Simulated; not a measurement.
# Infrared spectrum of NiO from first principles

NiO in the cubic space group Fm3̄m; a = 4.316 Å. The modes were computed with RPBE+U by linear response (a plane-wave cutoff of 420 eV and 10 × 10 × 10 k-points), at the computed lattice constants. Each line is drawn with a width of 10 cm⁻¹, chosen for the plot; the lines are those of transverse modes, and the longitudinal ones of polar modes lie higher.

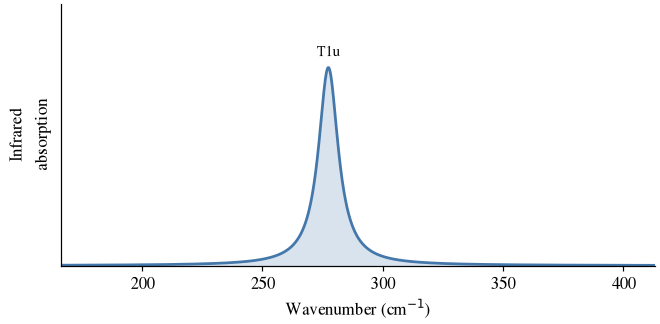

With two atoms in the primitive cell there are 3 optical modes. The two transverse ones lie at 277.4 cm⁻¹; the longitudinal one is lifted by its electric field. The vibrations raise the dielectric constant from 5.25 (electrons alone) to 19.53. By the Lyddane–Sachs–Teller relation the longitudinal partner of the single infrared mode then lies at 535 cm⁻¹.

The run is spin-polarised and ferromagnetic; other magnetic orders weren't compared here.

Cost of the run (DFPT phonons, RPBE+U, spin-polarised, NiO, 2 atoms, k-mesh 10×10×10, cutoff 420 eV): 4 min of wall time on 4 threads of Arm Neoverse N1, shared host.
